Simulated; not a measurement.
# WN2 (triplet): PBE, r2SCAN, PBE0, B3LYP, wB97M-V over vertical spin and charge gaps, def2-SVP

How well do these functionals follow the top wave-function level for WN2 (triplet) over vertical spin and charge gaps?

The runs use an electronic-structure code, Gaussian basis; def2-SVP, all electrons in the functionals.

Plan: PBE, r2SCAN, PBE0, B3LYP, wB97M-V, at charge 0, triplet; charge 0, singlet; charge 0, quintet; charge 1, doublet; charge 1, quartet.

12 further runs of the same task are left out: 6 for a known fault of the program, 6 set aside as unsound or not needed.

## 1. What is computed

The geometry is a PBE0/def2-TZVP stationary point (not a proven minimum). No spin-orbit coupling is included. Elements past krypton take def2 core potentials.

3 atoms, charge 0, spin multiplicity 3.

Atoms are counted from 1 here; the program's logs count them from 0.

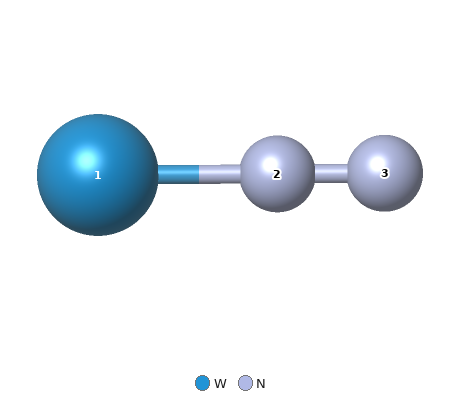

The structure; tungsten blue, nitrogen light blue; atoms are numbered from 1 in the order of the file.

No dispersion term is added; wB97M-V holds VV10 nonlocal correlation. B3LYP takes the VWN-RPA correlation.

The geometry shown and the zero of energy belong to the point charge 0, triplet. The yardstick, UCCSD(T), and other wave-function levels (R restricted, U unrestricted, valence and pair active spaces) come from earlier runs.

## 2. PBE, charge 0, triplet

in.yaml reads:

```yaml
crystal:
  periodic: [false, false, false]
  atoms:
    - {symbol: W, position_ang: [0.000000, 0.000000, 1.636900]}
    - {symbol: N, position_ang: [0.000000, 0.000000, -0.254000]}
    - {symbol: N, position_ang: [0.000000, 0.000000, -1.382900]}
basis:
  gaussian: {orbitals: def2-SVP}
magnetization: {spin_polarized: true, initial_magnetization: 2}
hamiltonian: {xc: {name: PBE}}
output: {orbitals: {seedname: orbitals}}
```

Command:

```bash
$ dft run in.yaml --threads 1 --pin off --events-out ev --progress --plain --max-ram 2816MiB --backend cpu
```

The log of the run (excerpt; [...] marks lines left out):

```text
Functional definition: PBE
  name "PBE"
  cite "Perdew, Burke & Ernzerhof, Phys. Rev. Lett. 77, 3865 (1996) doi:10.1103/PhysRevLett.77.3865"
  parent pbe
[...]
651 factors; their error is unknown
[...]
mean field -4797.00146340 eV, -176.2865522556 hartree, gradient 8.0e-6 eV, S^2 2.642110; 11 other end points of the search recorded, 0 dependent functions left out
reference -4797.00149577 eV, -176.2865534451 hartree; 15, 13 occupied and 45, 47 virtual orbitals, 651 factors
Total energy: -4797.00149577 eV, -176.2865534451 hartree
```

Run time: 18 s. Hardware: 1 thread of AMD EPYC 7R13, shared host.

From the report: ⟨S²⟩ of the determinant 2.642 (pure triplet: 2.00). The determinant is far from a pure spin state, so its energy mixes those of several spin states (harmless only where they are near-degenerate, as at dissociation).

## 3. PBE, charge 0, singlet

Changes to in.yaml since step 2:

```diff
@@ -8,3 +8,3 @@
   gaussian: {orbitals: def2-SVP}
-magnetization: {spin_polarized: true, initial_magnetization: 2}
+magnetization: {spin_polarized: true, initial_magnetization: 0}
 hamiltonian: {xc: {name: PBE}}
```

The command is unchanged.

The log of the run (excerpt; [...] marks lines left out):

```text
Functional definition: PBE
  name "PBE"
  cite "Perdew, Burke & Ernzerhof, Phys. Rev. Lett. 77, 3865 (1996) doi:10.1103/PhysRevLett.77.3865"
  parent pbe
[...]
651 factors; their error is unknown
[...]
mean field -4796.76878509 eV, -176.2780014853 hartree, gradient 4.3e-6 eV, S^2 1.627997; 11 other end points of the search recorded, 0 dependent functions left out
reference -4796.76881734 eV, -176.2780026706 hartree; 14, 14 occupied and 46, 46 virtual orbitals, 651 factors
Total energy: -4796.76881734 eV, -176.2780026706 hartree
```

It took 28 s on 1 thread of AMD EPYC 7R13, shared host.

From the report: ⟨S²⟩ of the determinant 1.628 (pure singlet: 0.00). The determinant is far from a pure spin state, so its energy mixes those of several spin states (harmless only where they are near-degenerate, as at dissociation).

From charge 0, triplet: +5.4 kcal/mol.

## 4. PBE, charge 0, quintet

Changes to in.yaml since step 3:

```diff
@@ -8,3 +8,3 @@
   gaussian: {orbitals: def2-SVP}
-magnetization: {spin_polarized: true, initial_magnetization: 0}
+magnetization: {spin_polarized: true, initial_magnetization: 4}
 hamiltonian: {xc: {name: PBE}}
```

Same command.

The log of the run (excerpt; [...] marks lines left out):

```text
Functional definition: PBE
  name "PBE"
  cite "Perdew, Burke & Ernzerhof, Phys. Rev. Lett. 77, 3865 (1996) doi:10.1103/PhysRevLett.77.3865"
  parent pbe
[...]
651 factors; their error is unknown
[...]
mean field -4797.39241463 eV, -176.3009194482 hartree, gradient 1.5e-5 eV, S^2 6.044216; 15 other end points of the search recorded, 0 dependent functions left out
reference -4797.39244643 eV, -176.3009206171 hartree; 16, 12 occupied and 44, 48 virtual orbitals, 651 factors
Total energy: -4797.39244643 eV, -176.3009206171 hartree
```

It took 12 s on 1 thread of AMD EPYC 7R13, shared host.

From the report: ⟨S²⟩ of the determinant 6.044 (pure quintet: 6.00).

From charge 0, triplet: -9.0 kcal/mol.

## 5. PBE, charge 1, doublet

Changes to in.yaml since step 4:

```diff
@@ -8,3 +8,4 @@
   gaussian: {orbitals: def2-SVP}
-magnetization: {spin_polarized: true, initial_magnetization: 4}
+total_charge: 1
+magnetization: {spin_polarized: true, initial_magnetization: 1}
 hamiltonian: {xc: {name: PBE}}
```

Launched as before.

The log of the run (excerpt; [...] marks lines left out):

```text
Functional definition: PBE
  name "PBE"
  cite "Perdew, Burke & Ernzerhof, Phys. Rev. Lett. 77, 3865 (1996) doi:10.1103/PhysRevLett.77.3865"
  parent pbe
[...]
651 factors; their error is unknown
[...]
mean field -4789.21757507 eV, -176.0004996354 hartree, gradient 2.5e-6 eV, S^2 2.553470; 21 other end points of the search recorded, 0 dependent functions left out
reference -4789.21761208 eV, -176.0005009955 hartree; 14, 13 occupied and 46, 47 virtual orbitals, 651 factors
Total energy: -4789.21761208 eV, -176.0005009955 hartree
```

Wall time 34 s (1 thread of AMD EPYC 7R13, shared host).

From the report: ⟨S²⟩ of the determinant 2.553 (pure doublet: 0.75). The determinant is far from a pure spin state, so its energy mixes those of several spin states (harmless only where they are near-degenerate, as at dissociation).

From charge 0, triplet: +179.5 kcal/mol.

## 6. PBE, charge 1, quartet

Changes to in.yaml since step 5:

```diff
@@ -9,3 +9,3 @@
 total_charge: 1
-magnetization: {spin_polarized: true, initial_magnetization: 1}
+magnetization: {spin_polarized: true, initial_magnetization: 3}
 hamiltonian: {xc: {name: PBE}}
```

The command is unchanged.

The log of the run (excerpt; [...] marks lines left out):

```text
Functional definition: PBE
  name "PBE"
  cite "Perdew, Burke & Ernzerhof, Phys. Rev. Lett. 77, 3865 (1996) doi:10.1103/PhysRevLett.77.3865"
  parent pbe
[...]
651 factors; their error is unknown
[...]
mean field -4789.67189023 eV, -176.0171954097 hartree, gradient 4.6e-6 eV, S^2 4.576150; 25 other end points of the search recorded, 0 dependent functions left out
reference -4789.67192839 eV, -176.0171968119 hartree; 15, 12 occupied and 45, 48 virtual orbitals, 651 factors
Total energy: -4789.67192839 eV, -176.0171968119 hartree
```

It took 24 s on 1 thread of AMD EPYC 7R13, shared host.

From the report: ⟨S²⟩ of the determinant 4.576 (pure quartet: 3.75). The determinant is far from a pure spin state, so its energy mixes those of several spin states (harmless only where they are near-degenerate, as at dissociation).

From charge 0, triplet: +169.0 kcal/mol.

## 7. r2SCAN, charge 0, triplet

in.yaml reads:

```yaml
crystal:
  periodic: [false, false, false]
  atoms:
    - {symbol: W, position_ang: [0.000000, 0.000000, 1.636900]}
    - {symbol: N, position_ang: [0.000000, 0.000000, -0.254000]}
    - {symbol: N, position_ang: [0.000000, 0.000000, -1.382900]}
basis:
  gaussian: {orbitals: def2-SVP}
magnetization: {spin_polarized: true, initial_magnetization: 2}
hamiltonian: {xc: {name: r2SCAN}}
output: {forces: true}
```

The command is unchanged.

The log of the run:

```text
Functional definition: r2SCAN
  name "r2SCAN"
  cite "Furness, Kaplan, Ning, Perdew & Sun, J. Phys. Chem. Lett. 11, 8208 (2020) doi:10.1021/acs.jpclett.0c02405"
  cite "Furness, Kaplan, Ning, Perdew & Sun, J. Phys. Chem. Lett. 11, 9248 (2020) doi:10.1021/acs.jpclett.0c03077"
  parent r2scan
  parameter k0 = 0.174
  parameter k1 = 0.065
  parameter a1 = 4.9479
  exchange = r2scan_x(k0 = k0, k1 = k1, a1 = a1)
  correlation = r2scan_c
651 factors; their error is unknown
mean field evaluation 1: about -4783.2270 eV, gradient 5.5e1 eV
mean field evaluation 2: about -4365.0855 eV, gradient 2.1e2 eV
mean field evaluation 4: about -4793.0147 eV, gradient 3.0e1 eV
mean field evaluation 8: about -4798.0283 eV, gradient 4.5e-1 eV
mean field evaluation 16: about -4797.9964 eV, gradient 1.0e-2 eV
mean field evaluation 32: about -4798.3372 eV, gradient 2.5e-5 eV
mean field evaluation 64: about -4797.8466 eV, gradient 1.4e0 eV
mean field evaluation 96: about -4797.5669 eV, gradient 2.2e-4 eV
mean field evaluation 128: about -4798.1737 eV, gradient 1.1e0 eV
mean field evaluation 160: about -4798.2917 eV, gradient 9.4e-1 eV
mean field evaluation 192: about -4797.6807 eV, gradient 9.6e-1 eV
mean field evaluation 224: about -4798.3425 eV, gradient 2.1e-1 eV
mean field evaluation 256: about -4797.8518 eV, gradient 9.8e-1 eV
mean field -4798.39354338 eV, -176.3377102513 hartree, gradient 2.9e-6 eV, S^2 2.810876; 27 other end points of the search recorded, 0 dependent functions left out
the calculation of the forces begins
reference -4798.39356057 eV, -176.3377108829 hartree; 15, 13 occupied and 45, 47 virtual orbitals, 651 factors
Total energy: -4798.39356057 eV, -176.3377108829 hartree
Atom 0 at     0.000000     0.000000     1.636900 Å, force    -0.000000    -0.000000     0.190489 eV/Å
Atom 1 at     0.000000     0.000000    -0.254000 Å, force     0.000000     0.000000     2.243675 eV/Å
Atom 2 at     0.000000     0.000000    -1.382900 Å, force    -0.000000    -0.000000    -2.434165 eV/Å
Dipole moment:     0.000000     0.000000     0.610511 e Å
```

It took 61 s on 1 thread of AMD EPYC 7R13, shared host.

From the report: ⟨S²⟩ of the determinant 2.811 (pure triplet: 2.00). The determinant is far from a pure spin state, so its energy mixes those of several spin states (harmless only where they are near-degenerate, as at dissociation).

## 8. r2SCAN, charge 0, singlet

Changes to in.yaml since step 7:

```diff
@@ -8,3 +8,3 @@
   gaussian: {orbitals: def2-SVP}
-magnetization: {spin_polarized: true, initial_magnetization: 2}
+magnetization: {spin_polarized: true, initial_magnetization: 0}
 hamiltonian: {xc: {name: r2SCAN}}
```

Same command.

The log of the run:

```text
Functional definition: r2SCAN
  name "r2SCAN"
  cite "Furness, Kaplan, Ning, Perdew & Sun, J. Phys. Chem. Lett. 11, 8208 (2020) doi:10.1021/acs.jpclett.0c02405"
  cite "Furness, Kaplan, Ning, Perdew & Sun, J. Phys. Chem. Lett. 11, 9248 (2020) doi:10.1021/acs.jpclett.0c03077"
  parent r2scan
  parameter k0 = 0.174
  parameter k1 = 0.065
  parameter a1 = 4.9479
  exchange = r2scan_x(k0 = k0, k1 = k1, a1 = a1)
  correlation = r2scan_c
651 factors; their error is unknown
mean field evaluation 1: about -4780.5308 eV, gradient 5.8e1 eV
mean field evaluation 2: about -4359.8914 eV, gradient 2.0e2 eV
mean field evaluation 4: about -4766.5504 eV, gradient 7.6e1 eV
mean field evaluation 8: about -4786.9672 eV, gradient 2.8e1 eV
mean field evaluation 16: about -4796.9804 eV, gradient 1.3e-1 eV
mean field evaluation 32: about -4798.1567 eV, gradient 3.0e-3 eV
mean field evaluation 64: about -4795.3925 eV, gradient 1.8e-4 eV
mean field evaluation 96: about -4796.8321 eV, gradient 1.2e0 eV
mean field evaluation 128: about -4798.1780 eV, gradient 7.9e-2 eV
mean field evaluation 160: about -4798.0161 eV, gradient 1.7e0 eV
mean field evaluation 192: about -4797.8850 eV, gradient 2.6e0 eV
mean field -4798.15674173 eV, -176.3290079511 hartree, gradient 1.4e-6 eV, S^2 1.804198; 17 other end points of the search recorded, 0 dependent functions left out
the calculation of the forces begins
reference -4798.15675918 eV, -176.3290085924 hartree; 14, 14 occupied and 46, 46 virtual orbitals, 651 factors
WARN: the results are in doubt because the forces break the atoms' symmetry
Total energy: -4798.15675918 eV, -176.3290085924 hartree
Atom 0 at     0.000000     0.000000     1.636900 Å, force     0.013287     0.007572     0.040093 eV/Å
Atom 1 at     0.000000     0.000000    -0.254000 Å, force    -0.035536    -0.020268     2.522970 eV/Å
Atom 2 at     0.000000     0.000000    -1.382900 Å, force     0.022249     0.012695    -2.563063 eV/Å
Dipole moment:    -0.006337    -0.003594     0.611944 e Å
In doubt: the forces break the atoms' symmetry
```

Wall time 47 s (1 thread of AMD EPYC 7R13, shared host).

From the report: ⟨S²⟩ of the determinant 1.804 (pure singlet: 0.00). The determinant is far from a pure spin state, so its energy mixes those of several spin states (harmless only where they are near-degenerate, as at dissociation). The program marks this result as in doubt; its last lines say why.

From charge 0, triplet: +5.5 kcal/mol.

## 9. r2SCAN, charge 0, quintet

Changes to in.yaml since step 8:

```diff
@@ -8,4 +8,3 @@
   gaussian: {orbitals: def2-SVP}
-magnetization: {spin_polarized: true, initial_magnetization: 0}
+magnetization: {spin_polarized: true, initial_magnetization: 4}
 hamiltonian: {xc: {name: r2SCAN}}
-output: {forces: true}
```

Same command.

The log of the run (excerpt; [...] marks lines left out):

```text
Functional definition: r2SCAN
  name "r2SCAN"
  cite "Furness, Kaplan, Ning, Perdew & Sun, J. Phys. Chem. Lett. 11, 8208 (2020) doi:10.1021/acs.jpclett.0c02405"
  cite "Furness, Kaplan, Ning, Perdew & Sun, J. Phys. Chem. Lett. 11, 9248 (2020) doi:10.1021/acs.jpclett.0c03077"
  parent r2scan
[...]
651 factors; their error is unknown
[...]
mean field -4798.87012624 eV, -176.3552243483 hartree, gradient 3.4e-6 eV, S^2 6.105650; 13 other end points of the search recorded, 0 dependent functions left out
reference -4798.87014497 eV, -176.3552250366 hartree; 16, 12 occupied and 44, 48 virtual orbitals, 651 factors
Total energy: -4798.87014497 eV, -176.3552250366 hartree
```

Run time: 22 s. Hardware: 1 thread of AMD EPYC 7R13, shared host.

From the report: ⟨S²⟩ of the determinant 6.106 (pure quintet: 6.00).

From charge 0, triplet: -11.0 kcal/mol.

## 10. r2SCAN, charge 1, doublet

Changes to in.yaml since step 9:

```diff
@@ -8,3 +8,4 @@
   gaussian: {orbitals: def2-SVP}
-magnetization: {spin_polarized: true, initial_magnetization: 4}
+total_charge: 1
+magnetization: {spin_polarized: true, initial_magnetization: 1}
 hamiltonian: {xc: {name: r2SCAN}}
```

Launched as before.

The log of the run (excerpt; [...] marks lines left out):

```text
Functional definition: r2SCAN
  name "r2SCAN"
  cite "Furness, Kaplan, Ning, Perdew & Sun, J. Phys. Chem. Lett. 11, 8208 (2020) doi:10.1021/acs.jpclett.0c02405"
  cite "Furness, Kaplan, Ning, Perdew & Sun, J. Phys. Chem. Lett. 11, 9248 (2020) doi:10.1021/acs.jpclett.0c03077"
  parent r2scan
[...]
651 factors; their error is unknown
[...]
mean field -4790.81514071 eV, -176.0592090900 hartree, gradient 9.1e-6 eV, S^2 2.629306; 28 other end points of the search recorded, 0 dependent functions left out
reference -4790.81515718 eV, -176.0592096952 hartree; 14, 13 occupied and 46, 47 virtual orbitals, 651 factors
Total energy: -4790.81515718 eV, -176.0592096952 hartree
```

It took 89 s on 1 thread of AMD EPYC 7R13, shared host.

From the report: ⟨S²⟩ of the determinant 2.629 (pure doublet: 0.75). The determinant is far from a pure spin state, so its energy mixes those of several spin states (harmless only where they are near-degenerate, as at dissociation).

From charge 0, triplet: +174.8 kcal/mol.

## 11. r2SCAN, charge 1, quartet

Changes to in.yaml since step 10:

```diff
@@ -9,3 +9,3 @@
 total_charge: 1
-magnetization: {spin_polarized: true, initial_magnetization: 1}
+magnetization: {spin_polarized: true, initial_magnetization: 3}
 hamiltonian: {xc: {name: r2SCAN}}
```

Same command.

The log of the run (excerpt; [...] marks lines left out):

```text
Functional definition: r2SCAN
  name "r2SCAN"
  cite "Furness, Kaplan, Ning, Perdew & Sun, J. Phys. Chem. Lett. 11, 8208 (2020) doi:10.1021/acs.jpclett.0c02405"
  cite "Furness, Kaplan, Ning, Perdew & Sun, J. Phys. Chem. Lett. 11, 9248 (2020) doi:10.1021/acs.jpclett.0c03077"
  parent r2scan
[...]
651 factors; their error is unknown
[...]
mean field -4791.33953236 eV, -176.0784801276 hartree, gradient 8.2e-6 eV, S^2 4.631512; 23 other end points of the search recorded, 0 dependent functions left out
reference -4791.33954872 eV, -176.0784807289 hartree; 15, 12 occupied and 45, 48 virtual orbitals, 651 factors
Total energy: -4791.33954872 eV, -176.0784807289 hartree
```

Wall time 46 s (1 thread of AMD EPYC 7R13, shared host).

From the report: ⟨S²⟩ of the determinant 4.632 (pure quartet: 3.75). The determinant is far from a pure spin state, so its energy mixes those of several spin states (harmless only where they are near-degenerate, as at dissociation).

From charge 0, triplet: +162.7 kcal/mol.

## 12. PBE0, charge 0, triplet

Changes to in.yaml since step 11:

```diff
@@ -8,4 +8,4 @@
   gaussian: {orbitals: def2-SVP}
-total_charge: 1
-magnetization: {spin_polarized: true, initial_magnetization: 3}
-hamiltonian: {xc: {name: r2SCAN}}
+magnetization: {spin_polarized: true, initial_magnetization: 2}
+hamiltonian: {xc: {name: PBE0}}
+output: {forces: true, orbitals: {seedname: orbitals}}
```

Same command.

The log of the run:

```text
Functional definition: PBE0
  name "PBE0"
  cite "Adamo & Barone, J. Chem. Phys. 110, 6158 (1999) doi:10.1063/1.478522"
  cite "Perdew, Burke & Ernzerhof, Phys. Rev. Lett. 77, 3865 (1996) doi:10.1103/PhysRevLett.77.3865"
  parent pbe
  parameter a = 0.25
  parameter kappa = 0.804
  parameter beta = 0.06672455060314922
  exchange = (1 - a)*pbe_x(kappa = kappa, mu = beta*pi^2/3) + a*exact_x
  correlation = pbe_c(beta = beta)
601 factors; integrals over basis functions are off by at most 1.3e-3 eV
mean field evaluation 1: about -4781.9725 eV, gradient 5.0e1 eV
mean field evaluation 2: about -4425.6447 eV, gradient 2.0e2 eV
mean field evaluation 4: about -4794.1146 eV, gradient 5.7e0 eV
mean field evaluation 8: about -4794.4558 eV, gradient 7.5e-1 eV
mean field evaluation 16: about -4794.4690 eV, gradient 1.1e-2 eV
mean field evaluation 32: about -4795.1770 eV, gradient 4.5e-1 eV
mean field evaluation 64: about -4794.9785 eV, gradient 3.8e-4 eV
mean field evaluation 96: about -4795.1954 eV, gradient 5.3e-1 eV
mean field evaluation 128: about -4795.1437 eV, gradient 1.2e-1 eV
mean field evaluation 160: about -4795.2046 eV, gradient 3.3e-1 eV
mean field evaluation 192: about -4795.1676 eV, gradient 5.5e-1 eV
mean field -4795.22201774 eV, -176.2211588338 hartree, gradient 7.8e-6 eV, S^2 2.661094; 13 other end points of the search recorded, 0 dependent functions left out
the calculation of the forces begins
reference -4795.22204205 eV, -176.2211597269 hartree; 15, 13 occupied and 45, 47 virtual orbitals, 601 factors
Total energy: -4795.22204205 eV, -176.2211597269 hartree
Atom 0 at     0.000000     0.000000     1.636900 Å, force    -0.000000     0.000000     0.209720 eV/Å
Atom 1 at     0.000000     0.000000    -0.254000 Å, force     0.000000     0.000000     0.755715 eV/Å
Atom 2 at     0.000000     0.000000    -1.382900 Å, force    -0.000000    -0.000000    -0.965435 eV/Å
Dipole moment:     0.000000     0.000000     0.540087 e Å
```

Wall time 34 s (1 thread of AMD EPYC 7R13, shared host).

From the report: ⟨S²⟩ of the determinant 2.661 (pure triplet: 2.00). The determinant is far from a pure spin state, so its energy mixes those of several spin states (harmless only where they are near-degenerate, as at dissociation).

The fields below are evaluated on a grid from the run's orbitals.

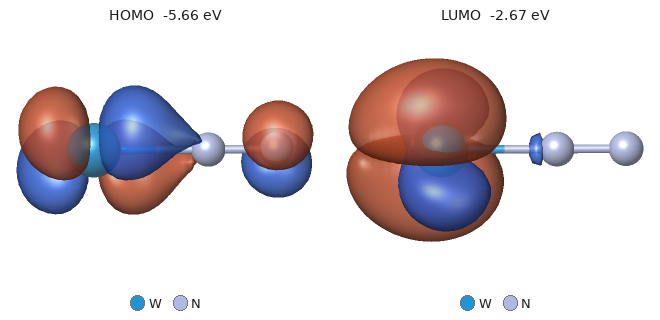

PBE0/def2-SVP orbitals (alpha spin) near the gap, drawn at the value that encloses 70 % of each; the two colours are the two signs.

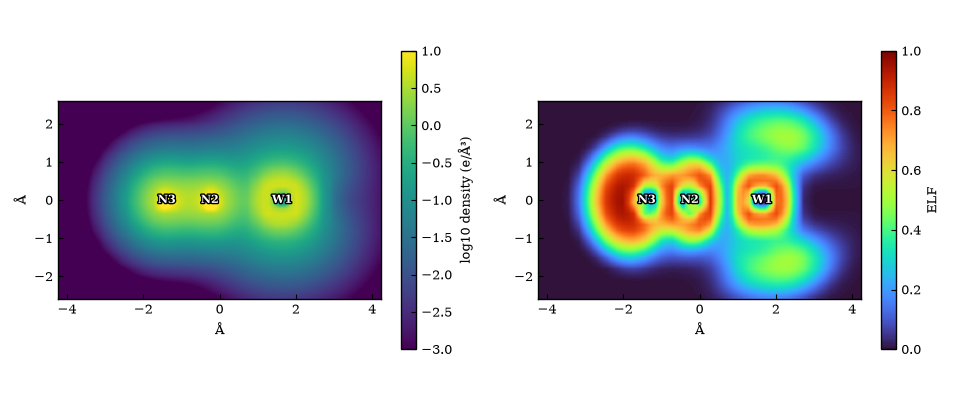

Density (left) and ELF (right) in a plane through or near 3 of the atoms.

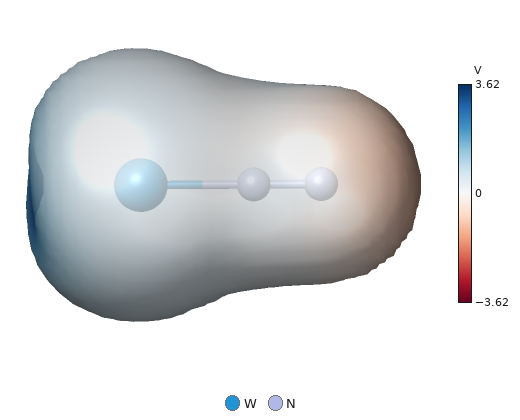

The potential that a unit positive charge feels on the 0.002 e/bohr³ surface, from -1.09 V near N3 to 3.62 V near W1.

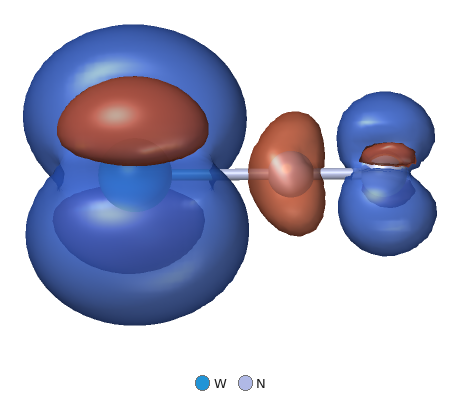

Spin density at ±0.03 e/Å³ (alpha excess blue, beta excess red).

## 13. PBE0, charge 0, singlet

Changes to in.yaml since step 12:

```diff
@@ -8,3 +8,3 @@
   gaussian: {orbitals: def2-SVP}
-magnetization: {spin_polarized: true, initial_magnetization: 2}
+magnetization: {spin_polarized: true, initial_magnetization: 0}
 hamiltonian: {xc: {name: PBE0}}
```

Same command.

The log of the run:

```text
Functional definition: PBE0
  name "PBE0"
  cite "Adamo & Barone, J. Chem. Phys. 110, 6158 (1999) doi:10.1063/1.478522"
  cite "Perdew, Burke & Ernzerhof, Phys. Rev. Lett. 77, 3865 (1996) doi:10.1103/PhysRevLett.77.3865"
  parent pbe
  parameter a = 0.25
  parameter kappa = 0.804
  parameter beta = 0.06672455060314922
  exchange = (1 - a)*pbe_x(kappa = kappa, mu = beta*pi^2/3) + a*exact_x
  correlation = pbe_c(beta = beta)
601 factors; integrals over basis functions are off by at most 1.3e-3 eV
mean field evaluation 1: about -4779.8750 eV, gradient 5.4e1 eV
mean field evaluation 2: about -4389.6125 eV, gradient 1.9e2 eV
mean field evaluation 4: about -4793.4038 eV, gradient 1.0e1 eV
mean field evaluation 8: about -4793.8882 eV, gradient 1.5e-1 eV
mean field evaluation 16: about -4794.0287 eV, gradient 7.8e-5 eV
mean field evaluation 32: about -4794.8070 eV, gradient 1.2e0 eV
mean field evaluation 64: about -4794.9482 eV, gradient 9.5e-6 eV
mean field evaluation 96: about -4793.8882 eV, gradient 6.3e-2 eV
mean field evaluation 128: about -4794.5819 eV, gradient 1.5e0 eV
mean field -4794.94823410 eV, -176.2110974706 hartree, gradient 2.4e-8 eV, S^2 1.670850; 11 other end points of the search recorded, 0 dependent functions left out
the calculation of the forces begins
reference -4794.94825841 eV, -176.2110983638 hartree; 14, 14 occupied and 46, 46 virtual orbitals, 601 factors
Total energy: -4794.94825841 eV, -176.2110983638 hartree
Atom 0 at     0.000000     0.000000     1.636900 Å, force    -0.000000    -0.000000    -0.002481 eV/Å
Atom 1 at     0.000000     0.000000    -0.254000 Å, force     0.000000     0.000000     1.209205 eV/Å
Atom 2 at     0.000000     0.000000    -1.382900 Å, force    -0.000000    -0.000000    -1.206724 eV/Å
Dipole moment:     0.000000     0.000000     0.573520 e Å
```

Wall time 29 s (1 thread of AMD EPYC 7R13, shared host).

From the report: ⟨S²⟩ of the determinant 1.671 (pure singlet: 0.00). The determinant is far from a pure spin state, so its energy mixes those of several spin states (harmless only where they are near-degenerate, as at dissociation).

From charge 0, triplet: +6.3 kcal/mol.

(Part 1 of 3 ends here.)
